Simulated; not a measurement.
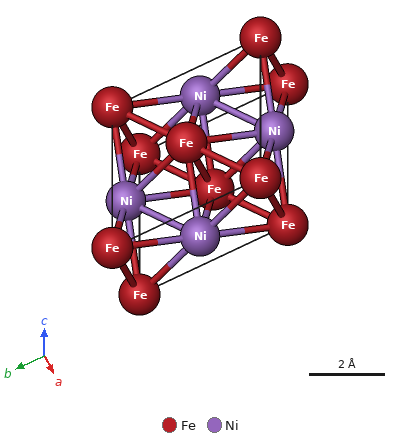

Fig. 1: The input geometry (ball-and-stick view of the reduced cell, seen at an oblique angle). Near neighbours in the crystal (not all of them lie inside the picture): Fe has 4 Fe at 2.53 Å and 8 Ni at 2.53 Å; Ni has 8 Fe at 2.53 Å and 4 Ni at 2.53 Å.

## Single-point calculation, with input and output: FeNi

The run: single-point calculation of FeNi (P4/mmm, 4 atoms in the cell). Method and program: DFT PBE, scalar-relativistic, plane waves, PAW, spin-polarised.

The structure derives from an entry of the Crystallography Open Database. It belongs to a series of runs on one base structure; here: antiferromagnetic, doubled cell, propagation vector (0, 1/2, 1/2). Figures and captions count atoms from 1; the log counts them from 0 in places.

**Input**
```yaml
crystal:
  lattice:
    - [2.5329988685, 0.0, 0.0]
    - [0.0, 2.5329988685, 3.5819983999]
    - [0.0, 0.0, 7.1639967998]
  atoms:
    - { symbol: Fe, position: [0.0, 0.0, 0.0], spin: 2.5 }
    - { symbol: Ni, position: [0.5, 0.5, 0.0], spin: 0.8 }
    - { symbol: Fe, position: [0.0, 0.0, 0.5], spin: -2.5 }
    - { symbol: Ni, position: [0.5, 0.5, 0.5], spin: -0.8 }
basis:
  ecutwfc: 420
  ecutrho_ratio: 4
kpoints:
  mp_grid: { grid: [14, 14, 14] }
hamiltonian:
  xc: pbe
scf:
  occupations: { method: gaussian, width: 0.05 }
output:
  forces: true
  stress: true
  eigenvalues: true
  populations: true
magnetization:
  spin_polarized: true
```

Launched with:
```bash
dft run input.yaml --threads 4 --pin off --max-ram 9216MiB --backend cpu --events-out ev --progress --plain --runs-dir out
```

**Output**
```
Engine: dft, x86_64-unknown-linux-gnu
Pseudopotentials: kind: paw
Pseudopotential: Fe, paw, valence charge 16, recommended cutoff 420 eV (normal), Fe.paw
Pseudopotential: Ni, paw, valence charge 18, recommended cutoff 420 eV (normal), Ni.paw
Functional definition: PBE
  parameter kappa = 0.804
  parameter beta = 0.06672455060314922
  exchange = pbe_x(kappa = kappa, mu = beta*pi^2/3)
  correlation = pbe_c(beta = beta)
Crystal: 4 atoms, lattice volume = 45.965 Å³
Basis set: ecut = 420 eV, 907 PW (Γ), exchange–correlation on 36×60×96 points (8 copies of the dense FFT grid, shifted against one another)
Bands: 45, of which v1, the nominal top of the filled ones, is band 34 counted from 1 (33 counted from 0)
Symmetry: 4 space group operations
Space group: P2/m (ITA 10), of the structure as read, at distance tolerance 3.6e-5 Å
Magnetic group: BNS 10.47 (UNI 54), of the structure as read, at distance tolerance 3.6e-5 Å
k-points: 800 of 2744
Non-local potential: Fe, projectors of the file, l = 0: 3, l = 1: 2, l = 2: 3, l = 3: 1
Non-local potential: Ni, projectors of the file, l = 0: 3, l = 1: 2, l = 2: 3, l = 3: 1
PAW form: soft (Blöchl's): semilocal exchange-correlation on the pseudo side does not see the compensation charge
PAW one-centre angular grid: Fe, 590 points (default); XC on 64 Gauss nodes
PAW one-centre angular grid: Ni, 590 points (default); XC on 64 Gauss nodes
Initial density: superposition of atomic densities (chi_scale 0.1, normalization cell)
Starting moments: Σ|m| = 6.6 μB on 4 of 4 sites
Starting magnetic order: antiferromagnet; a translation exchanges its spin sublattices: spin-degenerate at every k-point
Initial wavefunctions: pseudopotential atomic-orbital guess
Functional: x = pbe(κ = 0.804, μ = 0.2195149727645171), c = pbe(β = 0.06672455060314922)
SCF iter   1: F=—  HF=-20638.604261 eV  |F-HF|=—  |Δ(HF+E_count)|=         —  Δρ=7.83e-2 (↑7.83e-2 ↓7.83e-2)  dr2=3.29e0  dr2_m=1.42e0  M=0.000 μB ∫|m|=5.319 μB  β_m=0.30  ethr=3.10e-3  ⟨swp⟩=5.1  Hψ=116293  notcnv=0  defer=492
Mixer restart at iter 1: flushing history
preconditioner: auto → Kerker (q_TF=auto, 2.912 Å⁻¹)  [metal: Δε(μ)=0.001 eV  Ē_g=7.812 eV  σ=0.050 eV  W_gap=0.01  n_scr=22 (ndim 8)  ℏωp=32.9 eV  f_vac=0.000  D(μ)=5.77/eV (n_scr^D=80)]
spin=Collinear: Kerker preconditioning applied to the charge; magnetization (m = ρ↑ − ρ↓) channel mixes plain (no charge-response kernel on spin).
SCF iter   2: F=—  HF=-20637.690950 eV  |F-HF|=—  |Δ(HF+E_count)|=   9.13e-1  Δρ=5.98e-2 (↑5.98e-2 ↓5.98e-2)  dr2=5.66e-1  dr2_m=1.33e0  M=0.000 μB ∫|m|=5.664 μB  β_m=0.46  ethr=3.10e-3  ⟨swp⟩=2.7  Hψ=57121  notcnv=0  defer=3312
SCF iter   3: F=—  HF=-20638.885583 eV  |F-HF|=—  |Δ(HF+E_count)|=    1.19e0  Δρ=4.06e-2 (↑4.06e-2 ↓4.06e-2)  dr2=1.16e-1  dr2_m=6.50e-1  M=0.000 μB ∫|m|=5.695 μB  β_m=0.73  ethr=8.32e-4  ⟨swp⟩=2.2  Hψ=51393  notcnv=0  defer=3312
SCF iter   4: F=—  HF=-20640.192657 eV  |F-HF|=—  |Δ(HF+E_count)|=    1.31e0  Δρ=3.37e-2 (↑3.37e-2 ↓3.37e-2)  dr2=1.42e0  dr2_m=1.37e-2  M=0.000 μB ∫|m|=5.652 μB  β_m=0.59  ethr=1.71e-4  ⟨swp⟩=3.1  Hψ=77826  notcnv=0  defer=3286
SCF iter   5: F=—  HF=-20640.040007 eV  |F-HF|=—  |Δ(HF+E_count)|=   1.53e-1  Δρ=8.03e-3 (↑8.03e-3 ↓8.03e-3)  dr2=7.36e-2  dr2_m=6.14e-3  M=0.000 μB ∫|m|=5.605 μB  β_m=0.77  ethr=1.71e-4  ⟨swp⟩=3.0  Hψ=74457  notcnv=0  defer=3288
SCF iter   6: F=—  HF=-20640.038778 eV  |F-HF|=—  |Δ(HF+E_count)|=   1.23e-3  Δρ=3.78e-3 (↑3.78e-3 ↓3.78e-3)  dr2=1.20e-2  dr2_m=1.24e-3  M=0.000 μB ∫|m|=5.525 μB  β_m=0.89  ethr=1.08e-4  ⟨swp⟩=2.1  Hψ=57972  notcnv=0  defer=3314
SCF iter   7: F=—  HF=-20640.040369 eV  |F-HF|=—  |Δ(HF+E_count)|=   1.59e-3  Δρ=2.97e-3 (↑2.97e-3 ↓2.97e-3)  dr2=8.65e-3  dr2_m=7.51e-4  M=0.000 μB ∫|m|=5.513 μB  β_m=0.87  ethr=1.77e-5  ⟨swp⟩=1.1  Hψ=36407  notcnv=0  defer=3314
SCF iter   8: F=—  HF=-20640.038967 eV  |F-HF|=—  |Δ(HF+E_count)|=   1.40e-3  Δρ=5.52e-4 (↑5.52e-4 ↓5.52e-4)  dr2=1.35e-4  dr2_m=7.52e-5  M=0.000 μB ∫|m|=5.520 μB  β_m=0.94  ethr=1.27e-5  ⟨swp⟩=2.0  Hψ=50317  notcnv=0  defer=3314
SCF iter   9: F=—  HF=-20640.039039 eV  |F-HF|=—  |Δ(HF+E_count)|=   7.12e-5  Δρ=2.52e-4 (↑2.52e-4 ↓2.52e-4)  dr2=9.08e-5  dr2_m=7.48e-7  M=0.000 μB ∫|m|=5.521 μB  β_m=0.93  ethr=1.99e-7  ⟨swp⟩=2.3  Hψ=48576  notcnv=0  defer=3314
SCF iter  10: F=—  HF=-20640.039028 eV  |F-HF|=—  |Δ(HF+E_count)|=   1.04e-5  Δρ=4.97e-5 (↑4.97e-5 ↓4.97e-5)  dr2=3.99e-7  dr2_m=9.34e-7  M=0.000 μB ∫|m|=5.521 μB  β_m=0.87  ethr=1.34e-7  ⟨swp⟩=2.0  Hψ=47862  notcnv=0  defer=3314
SCF iter  11: F=—  HF=-20640.039028 eV  |F-HF|=—  |Δ(HF+E_count)|=   3.09e-7  Δρ=2.27e-5 (↑2.27e-5 ↓2.27e-5)  dr2=3.71e-7  dr2_m=7.59e-8  M=0.000 μB ∫|m|=5.521 μB  β_m=0.94  ethr=5.86e-10  ⟨swp⟩=2.0  Hψ=61552  notcnv=0  defer=3314
SCF iter  12: F=—  HF=-20640.039029 eV  |F-HF|=—  |Δ(HF+E_count)|=   1.53e-7  Δρ=5.70e-6 (↑5.70e-6 ↓5.70e-6)  dr2=3.19e-8  dr2_m=5.45e-10  M=0.000 μB ∫|m|=5.521 μB  β_m=0.97  ethr=5.46e-10  ⟨swp⟩=2.0  Hψ=48538  notcnv=0  defer=3314
SCF iter  13: F=-20640.039029 eV  HF=-20640.039029 eV  |F-HF|=2.68e-9  |Δ(HF+E_count)|=   5.66e-9  Δρ=1.56e-6 (↑1.56e-6 ↓1.56e-6)  dr2=3.27e-9  dr2_m=6.18e-11  M=0.000 μB ∫|m|=5.521 μB  ethr=4.70e-11  ⟨swp⟩=7.7  Hψ=146737  notcnv=0
SCF 1 converged in 13 iterations: F = -20640.039029 eV  dr2 = 3.27e-9
  greatest PAW one-centre occupation: 1.002 electrons in one spin orbital (limit 2), on the Fe atom at site 2 (counted from 0), in its partial waves of l = 1
```

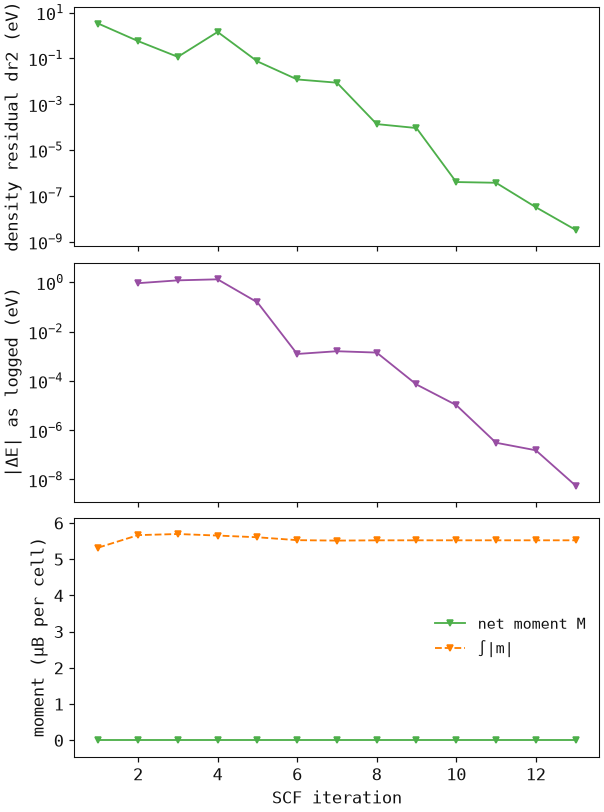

Fig. 2: Convergence of the self-consistent field: density residual dr2, size of the energy change and magnetic moment against the SCF iteration. The residual comes down, with one marked jump up, by a factor of about 10, at step 4. The net moment stays at 0.0 μB per cell.

```
WARN: an SCF from ferrimagnetic starting moments (-2.62, 0.80, -2.62, -0.80 Bohr magnetons, atom by atom) was not made, by what the run has read of turns of its moments that order reads lower: the deck asks for what bars it, or types moments that do (magnetization.spin_polarized, in the input reference, names some of the keys), or the run goes by scf.lower_state_search: light, the default, which as a rule tries one only behind a close that has lost an order of both signs, or on which an open d or half-filled 4f shell of a PAW file has lost a moment that was set nearer to Hund's than to what is left; or, under a Hubbard U, one that names an f shell that the input leaves bare beside given moments, or a larger moment for a shell of low spin that is given one. standard, with a start from the atoms, tries one behind each close (in a relaxation, ahead of its steps or at their end). To set out from that order, type those moments (crystal.atoms[].spin; where shells were raised to Hund's moment, beside crystal.symmetry.detect: false) under scf.lower_state_search: light. The bands of the close that named these starting moments, or of the one ahead of a search that led to it (under cold or Methfessel-Paxton smearing those of the Gaussian ahead of it) read a cost of -399.27 meV for the turn to them, carried on from a small turn (-399.27 by the pairs of d shells alone)
SCF converged after 13 iterations
Magnetization: 0.0000 μB (34.0000 up, 34.0000 down)
Absolute magnetization: 5.5577 μB (∫|ρ↑−ρ↓|, with the PAW one-centre terms)
Spin contamination: 3.0146 ħ² per cell (⟨S²⟩ above its minimum at these occupations)
Per-site moments (μB) at R_I (Å): [(2.589600985812276, 1.0448324347934106), (-8.978106916834701e-7, 1.0448324347934106), (-2.589600985812276, 1.0448324347934106), (8.978106916834701e-7, 1.0448324347934106)]
Free energy (F): -20640.039029 eV
Harris-Foulkes:  -20640.039029 eV  (|F-HF|=2.68e-9)
Internal energy: -20640.033466 eV  (E = F + TS)
E sigma→0 (E₀):  -20640.036247 eV
Entropy (-TS):   -0.005563 eV (-1.391 meV/atom)
Fermi energy:    17.911552 eV
--- Per-component energies (eV) ---
  E_band       = -1036.383239
  E_kinetic    = 1260.563181
  E_local      = -11248.545850  (includes V_loc(G=0)·N_el)
  E_nonlocal   = 1709.964269
  E_hartree    = 4705.362005
  E_xc         = -404.122142
  E_vxc        = -520.607425  (∫ρ·V_xc dr)
  E_paw        = -5992.320321  (= ΣΔE_a)
  E_vpaw       = -1648.482955  (= ΣTr[D̂ρ^β])
  E_aug_tail   = 0.002526  (compensation charges beyond the density's cutoff)
  E_ewald      = -10670.937135
  E_smearing   = -0.005563  (= −TS)
  E_closure    = -0.000000  (closes the sum)
  Σ components = -20640.039029   (vs F -20640.039029, Δ=0.00e0)
--- Forces (eV/Å), atoms counted from 1 ---
  atom   1  Fe     0.00000000     0.00000000     0.00000000
  atom   2  Ni     0.00000000     0.00000000     0.00000000
  atom   3  Fe     0.00000000     0.00000000     0.00000000
  atom   4  Ni     0.00000000     0.00000000     0.00000000
  max |Σ_I F_I| component: 0.00e0 eV/Å
--- Stress (GPa, compression-positive) ---
       -4.385726       0.000000       0.000000
        0.000000      -1.640391       0.000006
        0.000000       0.000007      -3.374330
  P = ⅓ Tr σ = -3.1335 GPa (-31.335 kbar)
--- Band table (eV; the first three rows and the last of 1600) ---
  k-point 0 ↑: bands = ["-85.3269", "-85.3179", "-70.7779", "-67.8154", "-45.8483", "-45.8069", "-45.6978", "-45.6344", "-45.6042", "-45.5962", "-36.9434", "-36.9389", "-36.4505", "-34.0506", "-33.9304", "-33.6475", "9.0307", "13.0002", "13.2095", "13.2588", "14.1031", "15.4449", "15.5610", "15.5937", "15.6472", "16.0571", "16.1076", "16.2563", "17.0419", "17.3866", "17.4252", "17.4451", "17.4458", "17.4737", "17.4955", "18.4850", "18.7131", "19.2909", "19.3403", "20.1448", "23.8050", "24.2964", "27.3367", "32.1066", "32.1115"]
  k-point 1 ↑: bands = ["-85.3267", "-85.3180", "-70.7779", "-67.8154", "-45.8476", "-45.8073", "-45.6972", "-45.6353", "-45.6041", "-45.5963", "-36.9433", "-36.9389", "-36.4505", "-34.0508", "-33.9304", "-33.6475", "9.0797", "13.0021", "13.2290", "13.2636", "14.1156", "15.4569", "15.5728", "15.5808", "15.6452", "16.0291", "16.1058", "16.2681", "17.0360", "17.1381", "17.2419", "17.3722", "17.4338", "17.4851", "17.6621", "18.4516", "18.7827", "19.2784", "19.3305", "20.2154", "23.9318", "24.4820", "27.4488", "31.8019", "32.1897"]
  k-point 2 ↑: bands = ["-85.3264", "-85.3183", "-70.7779", "-67.8154", "-45.8456", "-45.8084", "-45.6952", "-45.6380", "-45.6038", "-45.5966", "-36.9429", "-36.9391", "-36.4505", "-34.0515", "-33.9306", "-33.6475", "9.2259", "12.9795", "13.2818", "13.2989", "14.1528", "15.4868", "15.5262", "15.6123", "15.6521", "15.9074", "16.1326", "16.3019", "16.7562", "16.8719", "17.0190", "17.3185", "17.3924", "17.4668", "17.6220", "18.3759", "19.0094", "19.2296", "19.3165", "20.3806", "24.1327", "25.1426", "27.7783", "31.0561", "32.4213"]
  k-point 799 ↓: bands = ["-85.3135", "-85.3135", "-70.7554", "-67.7907", "-45.8154", "-45.8150", "-45.6958", "-45.6957", "-45.6598", "-45.6596", "-36.9209", "-36.9201", "-36.6529", "-34.0332", "-33.9084", "-33.8751", "13.3965", "13.8496", "14.0655", "14.3403", "14.3643", "14.4489", "14.8796", "15.1106", "15.1864", "15.7659", "15.9030", "16.1076", "16.4781", "16.7273", "17.2584", "17.3830", "17.5078", "18.1162", "18.2052", "19.3150", "20.1818", "20.2125", "20.7647", "21.3366", "25.9861", "26.4225", "26.4828", "26.6735", "31.6823"]
--- Löwdin populations: 4 sites ---
  site symbol       q [e]    m [muB]
     0     Fe     15.7430     2.6157
     1     Ni     17.7995    -0.0000
     2     Fe     15.7430    -2.6157
     3     Ni     17.7995     0.0000
  spilling = 0.013456 (of n_electrons = 68.000000)
```

**File populations.tsv**
```
# site	symbol	l	j	q_up	q_dn
# orbitals = lowdin
# n_electrons = 68.000000
# spilling = 0.013456
0	Fe	0_3S	-	0.994045	0.994601
0	Fe	0_4S	-	0.483584	0.496182
0	Fe	1_3P	-	2.998672	2.998440
0	Fe	2_3D	-	4.703043	2.074446
1	Ni	0_3S	-	0.997856	0.997856
1	Ni	0_4S	-	0.476420	0.476420
1	Ni	1_3P	-	2.999052	2.999052
1	Ni	2_3D	-	4.426404	4.426405
2	Fe	0_3S	-	0.994601	0.994045
2	Fe	0_4S	-	0.496182	0.483584
2	Fe	1_3P	-	2.998440	2.998672
2	Fe	2_3D	-	2.074446	4.703043
3	Ni	0_3S	-	0.997856	0.997856
3	Ni	0_4S	-	0.476420	0.476420
3	Ni	1_3P	-	2.999052	2.999052
3	Ni	2_3D	-	4.426405	4.426404
```

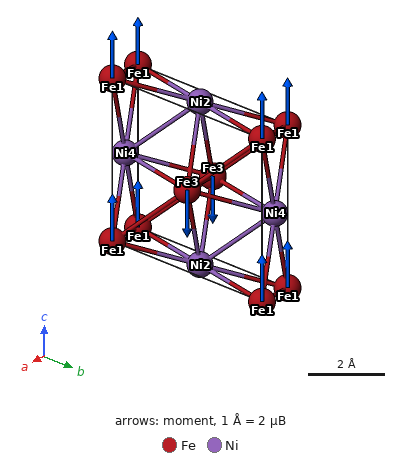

Fig. 3: Magnetic moments of the sites as blue arrows (ball-and-stick view of the reduced cell, seen slightly off an axis; atoms are numbered from 1 in the order of the input); small moments hardly show. The run is collinear, so the axis drawn is arbitrary. Site moments: Fe1 (2.59 μB); Fe3 (−2.59 μB). They are counted near the atoms and needn't add up to the moment of the cell.

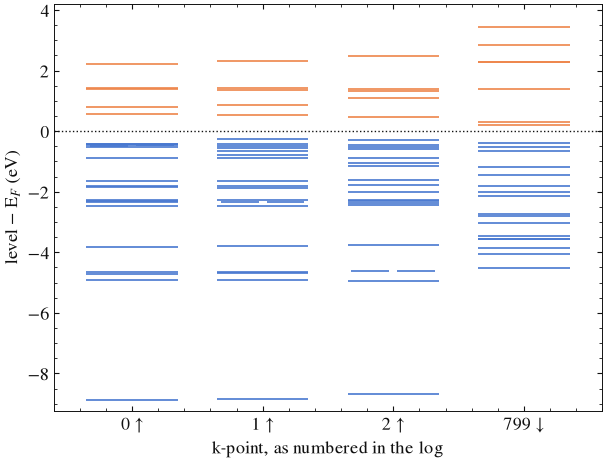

Fig. 4: Kohn–Sham levels near the Fermi level (dotted) at the few k-points that the log prints; levels within 0.02 eV of each other stand side by side. The system is metallic on the full mesh.

**Results in brief**

| quantity | value |
| --- | --- |
| outcome | converged |
| space group (tolerance 0.01 Å) | P4/mmm (123) |
| electrons treated | 68 |
| free energy | −20640.0390 eV |
| Fermi energy | 17.912 eV |
| gap on the k-point mesh | none (metallic) |
| net moment of the cell | 0.00 μB |
| integrated absolute moment | 5.56 μB |
| pressure | −3.13 GPa |
| largest force (length of the vector) | under 0.001 eV/Å |
| hardware | 4 threads of Intel Xeon (Granite Rapids), 64 GiB of memory available, shared host |
| wall time | 32 s (CPU time 1.9 min) |
| peak memory | 2.2 GiB |

**Notes**

The electronic state found may not be the lowest one. Warnings of the run: another magnetic order may lie lower.
